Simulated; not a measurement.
In2S3 (Imm2), computed twice by G0W0.

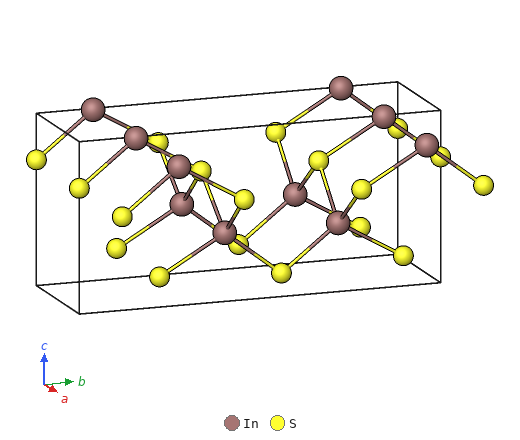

The structure (indium brown, sulfur yellow). 2×1×1 conventional cells are drawn. Some periodic images of atoms are drawn too.

```
In S
1.0
    -1.98438    6.04316    2.79250
     1.98438   -6.04316    2.79250
     1.98438    6.04316   -2.79250
In S
2 3
Direct
  0.83474 0.99162 0.84312
  0.14850 0.99162 0.15688
  0.10598 0.76854 0.33744
  0.43111 0.76854 0.66256
  0.72967 0.72967 0.00000
```

The cell and positions are those that the Materials Project relaxed with its own functionals (PBE, PBE+U or r2SCAN), kept fixed.

The first (start LDA, 6×6×6 mesh, 174 empty bands, screening to 69 eV, PAW set soft_1 files; 1 × NVIDIA H100 80GB HBM3 (shared by 6 runs) with 2 threads of AMD EPYC 7R13 (Zen 3), shared host) gave, on its mesh: starting gap 0.62 eV, G0W0 gap 1.76 eV, RPA ε∞ (mean) 6.43, 2 min.

Question: The second changes empty bands from 174 to 493 and screening cutoff (eV) from 69 to 138. What does it give?

It gave: starting gap 0.62 eV, G0W0 gap 1.74 eV, RPA ε∞ (mean) 6.38, 7.5 min. The G0W0 gap moves by −0.02 eV, +0.00 eV from the start and −0.02 eV from the correction. Σc changes by −0.29 eV at the valence top and −0.31 eV at the conduction bottom, and Σx − Vxc between them by +0.00 eV.

Limits: not at the basis limit; no spin-orbit coupling.

[Paths, hosts, dates, memory and timing lines, banners, echoed tables and standing remarks are left out of the program output.]

[Logs are printed without paths, hosts, clocks, repeated set-up lines and the standing remarks that a program may print on its own settings, such as how far it seeks lower states.]

[Runs of the session that timed out or met a known fault of the program may be left out.]

[Cells called generated may have been cut or substituted from an entry of the Crystallography Open Database or the Materials Project.]

[Hosts, paths, dates, database ids (printed as entryN), source tags and the programs' standing remarks are cut or masked in the printed files.]
